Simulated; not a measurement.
**CrO2: parallel and opposed starts**

Aim: find out whether CrO2 carries moments, and which collinear order costs least.

Method: PBE with U = 3.5 eV on Cr d; plane-wave spin-polarised DFT, collinear, default PAW files, self-consistent single point.

**1. Set-up**

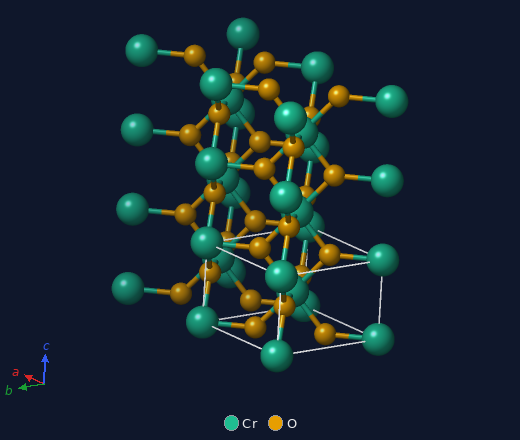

The cell as given, from a free direction (chromium teal, oxygen orange). 2×1×3 cells are drawn. Some periodic images of atoms are drawn too.

As a file:

```cif
data_structure
_symmetry_space_group_name_H-M 'P 1'
_symmetry_Int_Tables_number 1
_cell_length_a 4.4210
_cell_length_b 4.4210
_cell_length_c 2.9170
_cell_angle_alpha 90.000
_cell_angle_beta 90.000
_cell_angle_gamma 90.000
_cell_volume 57.01
loop_
_atom_site_label
_atom_site_type_symbol
_atom_site_fract_x
_atom_site_fract_y
_atom_site_fract_z
_atom_site_occupancy
Cr1 Cr 0.00000 0.00000 0.00000 1
Cr2 Cr 0.50000 0.50000 0.50000 1
O3 O 0.30100 0.30100 0.00000 1
O4 O 0.19900 0.80100 0.50000 1
O5 O 0.69900 0.69900 0.00000 1
O6 O 0.80100 0.19900 0.50000 1
```

**2. Start 1: ferro ++**

The density is converged from the given moments; the state reached depends on that start.

All moments start parallel, the simplest order.

input.yaml

```yaml
crystal:
  lattice:
    - [4.421, 0.0, 0.0]
    - [0.0, 4.421, 0.0]
    - [0.0, 0.0, 2.917]
  atoms:
    - { symbol: Cr, position: [0.0, 0.0, 0.0], spin: 3.0 }
    - { symbol: Cr, position: [0.5, 0.5, 0.5], spin: 3.0 }
    - { symbol: O, position: [0.301, 0.301, 0.0] }
    - { symbol: O, position: [0.199, 0.801, 0.5] }
    - { symbol: O, position: [0.699, 0.699, 0.0] }
    - { symbol: O, position: [0.801, 0.199, 0.5] }
magnetization:
  spin_polarized: true
kpoints:
  mp_grid: { grid: [8, 8, 10] }
hamiltonian:
  xc: pbe
  hubbard: { sites: [{ species: Cr, l: d, u_eff: 3.5 }] }
scf:
  occupations: { method: fermi_dirac, width: 0.1 }
checkpoint:
  write: ground.run
  compress: false
  write_wavefunctions: false
  write_every: 100000
```

Launch:

```
dft run input.yaml --threads 4 --pin off --max-ram 8192MiB --backend cpu --events-out ev --progress --plain --runs-dir out
```

Numbers of over 12 decimals in the logs are rounded to 6 here.

The program printed:

```text
Cr: projections on atomic orbitals take those of the free atom [Ne] 3s2 3p6 3d5 4s1, of charge +0.00 (hamiltonian.pseudopotentials.projection_atoms); the dataset's partial waves leave at most 7.0e-7 of an orbital's norm unspanned inside its sphere
O: projections on atomic orbitals take those of the free atom [He] 2s2 2p4, of charge +0.00 (hamiltonian.pseudopotentials.projection_atoms); the dataset's partial waves leave at most 1.9e-8 of an orbital's norm unspanned inside its sphere
Engine: dft, aarch64-unknown-linux-gnu
Pseudopotentials: kind: paw
Pseudopotential: Cr, paw, valence charge 14, recommended cutoff 420 eV (normal), Cr.paw
Pseudopotential: O, paw, valence charge 6, recommended cutoff 420 eV (normal), O.paw
Functional definition: PBE
  parameter kappa = 0.804
  parameter beta = 0.066725
  exchange = pbe_x(kappa = kappa, mu = beta*pi^2/3)
  correlation = pbe_c(beta = beta)
Crystal: 6 atoms, lattice volume = 57.013 Å³
Basis set: ecut = 420 eV, 1121 PW (Γ)
Bands: 35, of which v1, the nominal top of the filled ones, is band 26 counted from 1 (25 counted from 0)
Symmetry: 16 space group operations
Space group: P42/mnm (ITA 136), of the structure as read, at distance tolerance 3.8e-5 Å
Magnetic group: BNS 136.495 (UNI 1155), of the structure as read, at distance tolerance 3.8e-5 Å
k-points: 90 of 640
Non-local potential: Cr, projectors of the file, l = 0: 3, l = 1: 2, l = 2: 3, l = 3: 1
Non-local potential: O, projectors of the file, l = 0: 2, l = 1: 2, l = 2: 1
PAW form: soft (Blöchl's): semilocal exchange-correlation on the pseudo side does not see the compensation charge
PAW one-centre angular grid: Cr, 590 points (default); XC on 64 Gauss nodes
PAW one-centre angular grid: O, 110 points (default); XC on 64 Gauss nodes
Initial density: superposition of atomic densities (chi_scale 0.1, normalization cell, long waves kept (reshape's long-wave potential 0.00 eV rms))
Starting moments: Σ|m| = 6 μB on 2 of 6 sites
Initial wavefunctions: pseudopotential atomic-orbital guess
Functional: x = pbe(κ = 0.804, μ = 0.219515), c = pbe(β = 0.066725)
SCF iter   1: F=—  HF=-9019.177606 eV  |F-HF|=—  |Δ(HF+E_count)|=         —  Δρ=8.08e-2 (↑8.08e-2 ↓6.44e-2)  dr2=4.82e0  dr2_m=1.64e0  M=4.000 μB ∫|m|=5.734 μB  β_m=0.30  ethr=3.10e-3  ⟨swp⟩=5.2  Hψ=20384  notcnv=0
preconditioner: auto → Kerker (q_TF=auto, 2.687 Å⁻¹)  [metal: Δε(μ)=0.006 eV  Ē_g=11.512 eV  σ=0.100 eV  W_gap=0.01  n_scr=18 (ndim 8)  ℏωp=29.5 eV  f_vac=0.000  D(μ)=1.63/eV (n_scr^D=10)]
spin=Collinear: Kerker preconditioning applied to the charge; magnetization (m = ρ↑ − ρ↓) channel mixes plain (no charge-response kernel on spin).
SCF iter   2: F=—  HF=-9019.773524 eV  |F-HF|=—  |Δ(HF+E_count)|=   5.96e-1  Δρ=4.29e-2 (↑4.29e-2 ↓4.16e-2)  dr2=6.21e-1  dr2_m=7.00e-1  M=4.000 μB ∫|m|=6.049 μB  β_m=0.30  ethr=3.10e-3  ⟨swp⟩=2.7  Hψ=12390  notcnv=0  defer=103
SCF iter   3: F=—  HF=-9020.329886 eV  |F-HF|=—  |Δ(HF+E_count)|=   5.56e-1  Δρ=3.08e-2 (↑3.08e-2 ↓2.89e-2)  dr2=2.10e-1  dr2_m=3.63e-1  M=4.000 μB ∫|m|=6.103 μB  β_m=0.30  ethr=1.19e-3  ⟨swp⟩=2.0  Hψ=8002  notcnv=0  defer=104
SCF iter   4: F=—  HF=-9020.638993 eV  |F-HF|=—  |Δ(HF+E_count)|=   3.09e-1  Δρ=2.07e-2 (↑2.07e-2 ↓1.85e-2)  dr2=2.19e-2  dr2_m=1.94e-1  M=4.000 μB ∫|m|=6.116 μB  β_m=0.30  ethr=4.04e-4  ⟨swp⟩=2.1  Hψ=11964  notcnv=0  defer=108
SCF iter   5: F=—  HF=-9020.806750 eV  |F-HF|=—  |Δ(HF+E_count)|=   1.68e-1  Δρ=1.54e-2 (↑1.54e-2 ↓1.40e-2)  dr2=6.55e-3  dr2_m=1.11e-1  M=4.000 μB ∫|m|=6.083 μB  β_m=0.30  ethr=4.22e-5  ⟨swp⟩=2.1  Hψ=11082  notcnv=0  defer=108
SCF iter   6: F=—  HF=-9020.905766 eV  |F-HF|=—  |Δ(HF+E_count)|=   9.90e-2  Δρ=1.12e-2 (↑1.03e-2 ↓1.12e-2)  dr2=8.05e-3  dr2_m=5.86e-2  M=4.000 μB ∫|m|=6.104 μB  β_m=1.00  ethr=1.26e-5  ⟨swp⟩=2.0  Hψ=12063  notcnv=0  defer=108
SCF iter   7: F=—  HF=-9020.981614 eV  |F-HF|=—  |Δ(HF+E_count)|=   7.58e-2  Δρ=3.29e-3 (↑3.29e-3 ↓1.94e-3)  dr2=8.17e-3  dr2_m=1.43e-3  M=4.000 μB ∫|m|=6.106 μB  β_m=0.30  ethr=1.26e-5  ⟨swp⟩=2.0  Hψ=12489  notcnv=0  defer=105
SCF iter   8: F=—  HF=-9021.004615 eV  |F-HF|=—  |Δ(HF+E_count)|=   2.30e-2  Δρ=2.38e-3 (↑2.38e-3 ↓1.34e-3)  dr2=1.76e-3  dr2_m=1.43e-3  M=4.000 μB ∫|m|=6.090 μB  β_m=0.30  ethr=1.26e-5  ⟨swp⟩=2.1  Hψ=9340  notcnv=0  defer=105
Mixer restart at iter 8: flushing history
spin-set hold released at iteration 8 (site moments contracting): the magnetisation degrees of freedom join the quasi-Newton model from the next iteration; the mixer history was flushed
SCF iter   9: F=—  HF=-9021.019222 eV  |F-HF|=—  |Δ(HF+E_count)|=   1.46e-2  Δρ=2.05e-3 (↑2.05e-3 ↓1.22e-3)  dr2=4.85e-4  dr2_m=1.33e-3  M=4.000 μB ∫|m|=6.078 μB  β_m=0.65  ethr=3.39e-6  ⟨swp⟩=2.6  Hψ=9037  notcnv=0  defer=107
SCF iter  10: F=—  HF=-9021.042337 eV  |F-HF|=—  |Δ(HF+E_count)|=   2.31e-2  Δρ=2.77e-3 (↑2.77e-3 ↓3.17e-4)  dr2=3.65e-3  dr2_m=1.13e-3  M=4.000 μB ∫|m|=6.003 μB  β_m=0.64  ethr=9.33e-7  ⟨swp⟩=2.0  Hψ=10987  notcnv=0  defer=107
SCF iter  11: F=—  HF=-9021.042380 eV  |F-HF|=—  |Δ(HF+E_count)|=   4.36e-5  Δρ=9.02e-4 (↑6.47e-4 ↓9.02e-4)  dr2=1.69e-4  dr2_m=2.50e-4  M=4.000 μB ∫|m|=6.002 μB  β_m=0.82  ethr=9.33e-7  ⟨swp⟩=2.0  Hψ=11188  notcnv=0  defer=109
SCF iter  12: F=—  HF=-9021.042580 eV  |F-HF|=—  |Δ(HF+E_count)|=   2.00e-4  Δρ=1.98e-4 (↑1.91e-4 ↓1.98e-4)  dr2=4.96e-6  dr2_m=1.69e-5  M=4.000 μB ∫|m|=5.984 μB  β_m=0.91  ethr=3.26e-7  ⟨swp⟩=2.5  Hψ=10837  notcnv=0  defer=110
SCF iter  13: F=—  HF=-9021.042598 eV  |F-HF|=—  |Δ(HF+E_count)|=   1.81e-5  Δρ=1.30e-4 (↑1.30e-4 ↓4.42e-5)  dr2=5.81e-6  dr2_m=3.28e-6  M=4.000 μB ∫|m|=5.977 μB  β_m=0.96  ethr=9.53e-9  ⟨swp⟩=2.0  Hψ=11047  notcnv=0  defer=110
SCF iter  14: F=—  HF=-9021.042600 eV  |F-HF|=—  |Δ(HF+E_count)|=   2.10e-6  Δρ=6.29e-5 (↑6.29e-5 ↓1.60e-5)  dr2=2.81e-6  dr2_m=4.01e-7  M=4.000 μB ∫|m|=5.975 μB  β_m=0.98  ethr=9.53e-9  ⟨swp⟩=2.5  Hψ=10378  notcnv=0  defer=110
SCF iter  15: F=-9021.042600 eV  HF=-9021.042600 eV  |F-HF|=4.43e-8  |Δ(HF+E_count)|=   2.41e-7  Δρ=8.31e-6 (↑8.31e-6 ↓3.31e-6)  dr2=6.44e-8  dr2_m=7.23e-9  M=4.000 μB ∫|m|=5.975 μB  ethr=1.92e-10  ⟨swp⟩=1.8  Hψ=15651  notcnv=0
SCF 1 converged in 15 iterations: F = -9021.042600 eV  dr2 = 6.44e-8
  greatest PAW one-centre occupation: 1.000 electrons in one spin orbital (limit 2), on the Cr atom at site 1 (counted from 0), in its partial waves of l = 0
SCF converged after 15 iterations
Magnetization: 4.0000 μB (28.0000 up, 24.0000 down)
Absolute magnetization: 5.9746 μB (∫|ρ↑−ρ↓|, with the PAW one-centre terms)
Spin contamination: 0.4884 ħ² per cell (⟨S²⟩ above its minimum at these occupations)
Per-site moments (μB) at R_I (Å): [(1.984874, 0.776294), (1.984874, 0.776294), (-0.220862, 0.776294), (-0.220862, 0.776294), (-0.220862, 0.776294), (-0.220862, 0.776294)]
Free energy (F): -9021.042600 eV
Harris-Foulkes:  -9021.042600 eV  (|F-HF|=4.43e-8)
Internal energy: -9021.004981 eV  (E = F + TS)
E sigma→0 (E₀):  -9021.023791 eV
Entropy (-TS):   -0.037619 eV (-6.270 meV/atom)
Fermi energy:    10.375434 eV
--- Per-component energies (eV) ---
  E_band       = -507.226930
  E_kinetic    = 1378.838892
  E_local      = -4412.410938  (includes V_loc(G=0)·N_el)
  E_nonlocal   = 346.632576
  E_hartree    = 1762.626033
  E_xc         = -572.297910
  E_vxc        = -730.036409  (∫ρ·V_xc dr)
  E_hubbard    = 5.341776  (on-site DFT+U / exact-exchange correction)
  E_vhub       = -4.274124  (the Hubbard potential's part of the band-sum identity)
  E_paw        = -3017.603940  (= ΣΔE_a)
  E_vpaw       = -611.253884  (= ΣTr[D̂ρ^β])
  E_aug_tail   = 0.010982  (compensation charges beyond the density's cutoff)
  E_ewald      = -4512.142452
  E_smearing   = -0.037619  (= −TS)
  E_closure    = -0.000000  (closes the sum)
  Σ components = -9021.042600   (vs F -9021.042600, Δ=0.00e0)
Occupation matrices written to <dir>
```

Elapsed: 7.8 s, on 4 threads of Arm Neoverse V2, shared host; peak memory 0.61 GiB.

Site moment by atom:

```
atom  site moment (μB)
 Cr1              1.98
 Cr2              1.98
  O3             -0.22
  O4             -0.22
  O5             -0.22
  O6             -0.22
```

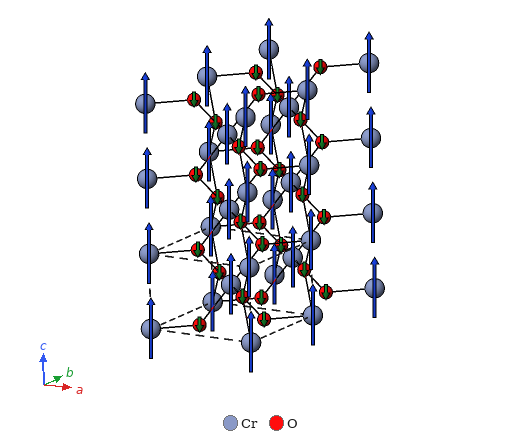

Site moment as arrows, the longest 1.98 μB. Up and down stand for the sign. Arrows give size and sign along the axis of quantisation, drawn up and down the page. Each arrow also spans its atom, so small moments look longer than they are. The two directions have two colours. 1×2×3 cells are drawn. Some periodic images of atoms are drawn too.

The run ends ferromagnetic, with moments up to 1.98 μB.

**3. Start 2: antiferro +−**

Now an order with opposed moments, at the same cutoff and smearing.

To compare like with like, the orbital state of the lowest run so far is carried over.

input.yaml

```yaml
crystal:
  lattice:
    - [4.421, 0.0, 0.0]
    - [0.0, 4.421, 0.0]
    - [0.0, 0.0, 2.917]
  atoms:
    - { symbol: Cr, position: [0.0, 0.0, 0.0], spin: 3.0 }
    - { symbol: Cr, position: [0.5, 0.5, 0.5], spin: -3.0 }
    - { symbol: O, position: [0.301, 0.301, 0.0] }
    - { symbol: O, position: [0.199, 0.801, 0.5] }
    - { symbol: O, position: [0.699, 0.699, 0.0] }
    - { symbol: O, position: [0.801, 0.199, 0.5] }
magnetization:
  spin_polarized: true
kpoints:
  mp_grid: { grid: [8, 8, 10] }
hamiltonian:
  xc: pbe
  hubbard:
    occupation_matrices:
      a0_more:
        matrix:
          - [0.809, 0.0, 0.0, 0.0, 0.2565]
          - [0.0, 0.6365, 0.2449, 0.0, 0.0]
          - [0.0, 0.2449, 0.6365, 0.0, 0.0]
          - [0.0, 0.0, 0.0, 0.69, 0.0]
          - [0.2565, 0.0, 0.0, 0.0, 0.5918]
      a0_less:
        matrix:
          - [0.1461, 0.0, 0.0, 0.0, -0.0934]
          - [0.0, 0.2021, -0.0849, 0.0, 0.0]
          - [0.0, -0.0849, 0.2021, 0.0, 0.0]
          - [0.0, 0.0, 0.0, 0.1287, 0.0]
          - [-0.0934, 0.0, 0.0, 0.0, 0.2309]
      a1_more:
        matrix:
          - [0.809, 0.0, 0.0, 0.0, -0.2565]
          - [0.0, 0.6365, -0.2449, 0.0, 0.0]
          - [0.0, -0.2449, 0.6365, 0.0, 0.0]
          - [0.0, 0.0, 0.0, 0.69, 0.0]
          - [-0.2565, 0.0, 0.0, 0.0, 0.5918]
      a1_less:
        matrix:
          - [0.1461, 0.0, 0.0, 0.0, 0.0934]
          - [0.0, 0.2021, 0.0849, 0.0, 0.0]
          - [0.0, 0.0849, 0.2021, 0.0, 0.0]
          - [0.0, 0.0, 0.0, 0.1287, 0.0]
          - [0.0934, 0.0, 0.0, 0.0, 0.2309]
    sites:
      - { site: 0, l: d, u_eff: 3.5, starting_ns: [{ spin: up, occupation_matrix: a0_more }, { spin: down, occupation_matrix: a0_less }] }
      - { site: 1, l: d, u_eff: 3.5, starting_ns: [{ spin: up, occupation_matrix: a1_less }, { spin: down, occupation_matrix: a1_more }] }
scf:
  occupations: { method: fermi_dirac, width: 0.1 }
  lower_state_search: "off"
checkpoint:
  write: ground.run
  compress: false
  write_wavefunctions: false
  write_every: 100000
```

The program printed:

```text
[...]
Crystal: 6 atoms, lattice volume = 57.013 Å³
Basis set: ecut = 420 eV, 1121 PW (Γ)
Bands: 35, of which v1, the nominal top of the filled ones, is band 26 counted from 1 (25 counted from 0)
Symmetry: 8 space group operations
[...]
k-points: 126 of 640
[...]
Starting moments: Σ|m| = 6 μB on 2 of 6 sites
Starting magnetic order: altermagnet, d-wave, planar spin-momentum locking; spin-degenerate planes through Γ normal to [0 1 0], [1 0 0] of the run's lattice
[...]
SCF iter   1: F=—  HF=-9020.061575 eV  |F-HF|=—  |Δ(HF+E_count)|=         —  Δρ=8.50e-2 (↑8.50e-2 ↓8.50e-2)  dr2=7.44e0  dr2_m=1.99e0  M=0.000 μB ∫|m|=4.750 μB  β_m=0.30  ethr=3.10e-3  ⟨swp⟩=4.5  Hψ=28309  notcnv=0  defer=121
[...]
SCF iter  17: F=-9020.499603 eV  HF=-9020.499603 eV  |F-HF|=2.69e-8  |Δ(HF+E_count)|=   1.83e-7  Δρ=8.68e-6 (↑8.68e-6 ↓7.07e-6)  dr2=3.34e-8  dr2_m=2.19e-8  M=-0.000 μB ∫|m|=4.451 μB  ethr=1.92e-10  ⟨swp⟩=1.0  Hψ=23574  notcnv=0
SCF 1 converged in 17 iterations: F = -9020.499603 eV  dr2 = 3.34e-8
[...]
SCF converged after 17 iterations
Magnetization: -0.0000 μB (26.0000 up, 26.0000 down)
Absolute magnetization: 4.4578 μB (∫|ρ↑−ρ↓|, with the PAW one-centre terms)
[...]
Per-site moments (μB) at R_I (Å): [(1.732269, 0.776294), (-1.732299, 0.776294), (-0.00108168, 0.776294), (0.00108881, 0.776294), (-0.00108168, 0.776294), (0.00108881, 0.776294)]
Free energy (F): -9020.499603 eV
[...]
Internal energy: -9020.451438 eV  (E = F + TS)
E sigma→0 (E₀):  -9020.475521 eV
Entropy (-TS):   -0.048165 eV (-8.027 meV/atom)
Fermi energy:    10.347028 eV
[...]
--- Specified on-site occupations, and those of the state reported ---
  electrons in the specified blocks: 8.5474 specified, 8.4732 found
  site 0 (l=d) ↑: largest change of an orbital's occupation 0.2393; electrons 3.3638 specified, 3.1571 found; spectral distance 0.2499
  site 1 (l=d) ↓: largest change of an orbital's occupation 0.2393; electrons 3.3638 specified, 3.1572 found; spectral distance 0.2499
[...]
Occupation matrices written to <dir>
```

Wall time 11 s (4 threads); peak memory 0.69 GiB; 43 s of CPU time.

Site moment by atom:

```
atom  site moment (μB)
 Cr1              1.73
 Cr2             -1.73
  O3              0.00
  O4              0.00
  O5              0.00
  O6              0.00
```

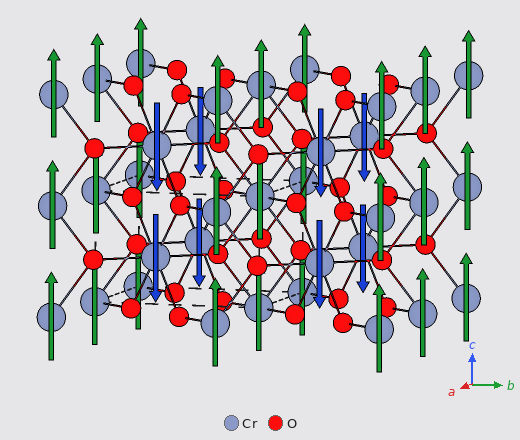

Site moment as arrows, the longest 1.73 μB. Up and down stand for the sign. Arrows give size and sign along the axis of quantisation, drawn up and down the page. The two directions have two colours. 2×2×2 cells are drawn. Some periodic images of atoms are drawn too.

The run ends antiferromagnetic, with moments up to 1.73 μB, 90.5 meV an atom above the first run in free energy.

**4. Order 3, typed as antiferro q=(0,1/2,0) +−+−**

Wavevectors q are in fractions of the reciprocal vectors of the first cell as typed.

The shells start from the occupation matrices of the lowest run so far, in the hope that the orders share one orbital state.

The cell is doubled to 12 atoms to hold this order.

input.yaml, as its differences from that of step 3:

```diff
@@ -3,3 +3,3 @@
     - [4.421, 0.0, 0.0]
-    - [0.0, 4.421, 0.0]
+    - [0.0, 8.842, 0.0]
     - [0.0, 0.0, 2.917]
@@ -7,7 +7,13 @@
     - { symbol: Cr, position: [0.0, 0.0, 0.0], spin: 3.0 }
-    - { symbol: Cr, position: [0.5, 0.5, 0.5], spin: -3.0 }
-    - { symbol: O, position: [0.301, 0.301, 0.0] }
-    - { symbol: O, position: [0.199, 0.801, 0.5] }
-    - { symbol: O, position: [0.699, 0.699, 0.0] }
-    - { symbol: O, position: [0.801, 0.199, 0.5] }
+    - { symbol: Cr, position: [0.0, 0.5, 0.0], spin: -3.0 }
+    - { symbol: Cr, position: [0.5, 0.25, 0.5], spin: 3.0 }
+    - { symbol: Cr, position: [0.5, 0.75, 0.5], spin: -3.0 }
+    - { symbol: O, position: [0.301, 0.1505, 0.0] }
+    - { symbol: O, position: [0.301, 0.6505, 0.0] }
+    - { symbol: O, position: [0.199, 0.4005, 0.5] }
+    - { symbol: O, position: [0.199, 0.9005, 0.5] }
+    - { symbol: O, position: [0.699, 0.3495, 0.0] }
+    - { symbol: O, position: [0.699, 0.8495, 0.0] }
+    - { symbol: O, position: [0.801, 0.0995, 0.5] }
+    - { symbol: O, position: [0.801, 0.5995, 0.5] }
 magnetization:
@@ -15,3 +21,3 @@
 kpoints:
-  mp_grid: { grid: [8, 8, 10] }
+  mp_grid: { grid: [8, 4, 10] }
 hamiltonian:
@@ -50,3 +56,5 @@
       - { site: 0, l: d, u_eff: 3.5, starting_ns: [{ spin: up, occupation_matrix: a0_more }, { spin: down, occupation_matrix: a0_less }] }
-      - { site: 1, l: d, u_eff: 3.5, starting_ns: [{ spin: up, occupation_matrix: a1_less }, { spin: down, occupation_matrix: a1_more }] }
+      - { site: 1, l: d, u_eff: 3.5, starting_ns: [{ spin: up, occupation_matrix: a0_less }, { spin: down, occupation_matrix: a0_more }] }
+      - { site: 2, l: d, u_eff: 3.5, starting_ns: [{ spin: up, occupation_matrix: a1_more }, { spin: down, occupation_matrix: a1_less }] }
+      - { site: 3, l: d, u_eff: 3.5, starting_ns: [{ spin: up, occupation_matrix: a1_less }, { spin: down, occupation_matrix: a1_more }] }
 scf:
```

The program printed:

```text
[...]
Crystal: 12 atoms, lattice volume = 114.027 Å³
Basis set: ecut = 420 eV, 2223 PW (Γ)
Bands: 70, of which v1, the nominal top of the filled ones, is band 52 counted from 1 (51 counted from 0)
Symmetry: 4 space group operations
[...]
k-points: 90 of 320 (time reversal used)
[...]
Starting moments: Σ|m| = 12 μB on 4 of 12 sites
[...]
Free energy (F): -18041.552656 eV
[...]
Internal energy: -18041.474105 eV  (E = F + TS)
E sigma→0 (E₀):  -18041.513380 eV
Entropy (-TS):   -0.078551 eV (-6.546 meV/atom)
Fermi energy:    10.191008 eV
[...]
--- Specified on-site occupations, and those of the state reported ---
  electrons in the specified blocks: 17.0948 specified, 17.0847 found
[...]
Occupation matrices written to <dir>
[key lines of the parts left out:]
SCF converged after 16 iterations
Magnetization: 0.0000 μB (52.0000 up, 52.0000 down)
```

It took 32 s on 4 threads; peak memory 1.2 GiB.

Site moment by atom:

```
atom  site moment (μB)
 Cr1              1.90
 Cr2             -1.90
 Cr3              1.90
 Cr4             -1.90
  O5             -0.24
  O6              0.24
  O7              0.04
  O8             -0.04
  O9             -0.04
 O10              0.04
 O11             -0.24
 O12              0.24
```

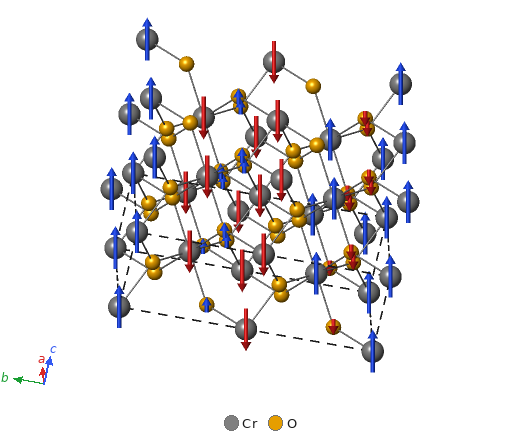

Site moment as arrows, the longest 1.90 μB. Up and down stand for the sign. Arrows give size and sign along the axis of quantisation, drawn up and down the page. Each arrow also spans its atom, so small moments look longer than they are. The two directions have two colours. 2×1×2 cells are drawn. Some periodic images of atoms are drawn too.

The run ends antiferromagnetic, with moments up to 1.90 μB, 44.4 meV an atom above the first run in free energy.

(Continued in part 2 of 2.)

[Logs and program files are shortened in this print: banners, set-up blocks, solver, clock and traceback lines can be left out without a mark of their own.]

[Logs are printed without paths, hosts, clocks, repeated set-up lines and the standing remarks that a program may print on its own settings, such as how far it seeks lower states.]

[Hosts, paths, dates, database ids (printed as entryN), source tags and the programs' standing remarks are cut or masked in the printed files.]

[Where a cell is said to come from a database of computed structures, the database is the Materials Project.]
